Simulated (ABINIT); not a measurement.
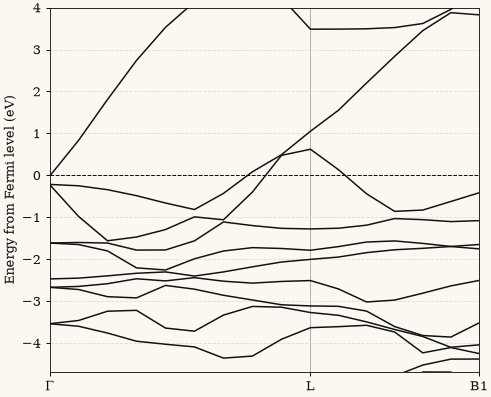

Band structure. Energies are counted from the Fermi level.

System: PtCu, space group R-3m (No. 166), 2 atoms in the primitive cell.

```cif
data_structure
_symmetry_space_group_name_H-M 'P 1'
_symmetry_Int_Tables_number 1
_cell_length_a 4.5266
_cell_length_b 4.5266
_cell_length_c 4.5266
_cell_angle_alpha 35.030
_cell_angle_beta 35.030
_cell_angle_gamma 35.030
_cell_volume 27.29
loop_
_atom_site_label
_atom_site_type_symbol
_atom_site_fract_x
_atom_site_fract_y
_atom_site_fract_z
_atom_site_occupancy
Pt1 Pt 0.50000 0.50000 0.50000 1
Cu1 Cu 0.00000 0.00000 0.00000 1
```

ABINIT; PBEsol, JTH PAW PBE v2.0, no spin polarisation, no spin-orbit coupling, 11×11×11 k mesh, 707 eV cutoff, Fermi-Dirac smearing of 0.05 eV.

Does this material conduct, going by its bands?

A metal: bands cross the Fermi level along this path.

Which levels at L lie nearest to the Fermi level?

At L the nearest levels lie 1.28 eV below and 0.62 eV above the Fermi level.

On which lines of the path do bands cross the Fermi level?

Bands cross the Fermi level on every line of the path.

The PAW data sets were made with another functional. Spin-orbit coupling is left out, which matters for Pt. The k mesh is thin for a metal, so its Fermi level is uncertain. The cell is at −3 GPa in this functional. The cell comes from a database of computed structures, and whether it is the stable form of this composition wasn't checked. Bands are joined in order of energy, so crossings between the computed points show as kinks or gaps. In reduced coordinates of the cell that was run, L is (0.5, 0, 0) and B1 is (0.5, 0.19, −0.19).

Run time: the PBEsol band structure behind this (2 atoms in its input) needed 6.5 min (wall time) on one thread of Arm Neoverse V2. Launch command: `abinit run.abi > log 2>&1`. The host was shared with other jobs.
